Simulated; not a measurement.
# EuO: how its magnetic order melts

EuO (space group Fm3̄m, No. 225); a = 5.144 Å. Exchange couplings were computed with PBEsol+U (a plane-wave cutoff of 420 eV and 10 × 10 × 10 k-points), with U = 6 eV on Eu f, in the ferromagnetic state. A classical Heisenberg model with these couplings (pairs out to 8.1 Å, 512 spins in a periodic cell) was then sampled by Monte Carlo. The order parameter is 1 when all spins follow the pattern of the state that the couplings come from.

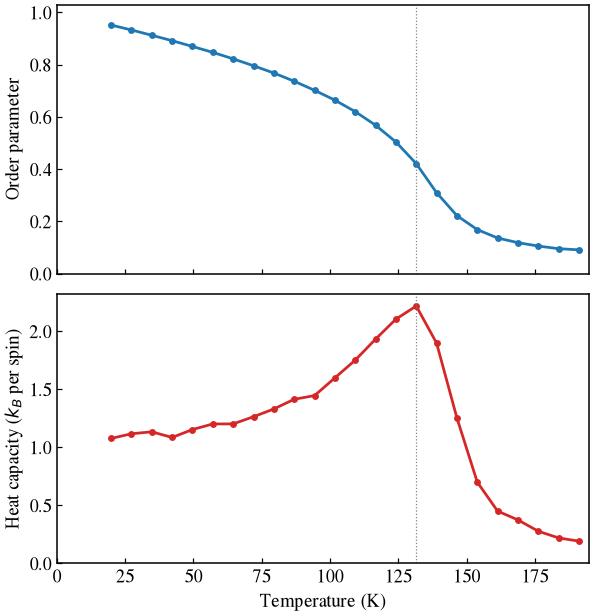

The heat capacity is highest at 132 K, and the order parameter falls through one half at 125 K. Mean-field theory with the same couplings gives 166 K, 26 % more: it leaves out fluctuations, and the small cell moves the peak down by a few per cent too. The measured Curie temperature is about 69 K (arXiv:1611.07465); the peak computed here lies 91 % above it.

Cost of the run (SCF, exchange couplings and bands, from a saved state, PBEsol+U, spin-polarised, EuO, 2 atoms, k-mesh 10×10×10, cutoff 420 eV): 66 s of wall time on 4 threads of Arm Neoverse N1, shared host. The earlier runs whose files it reads are not counted.
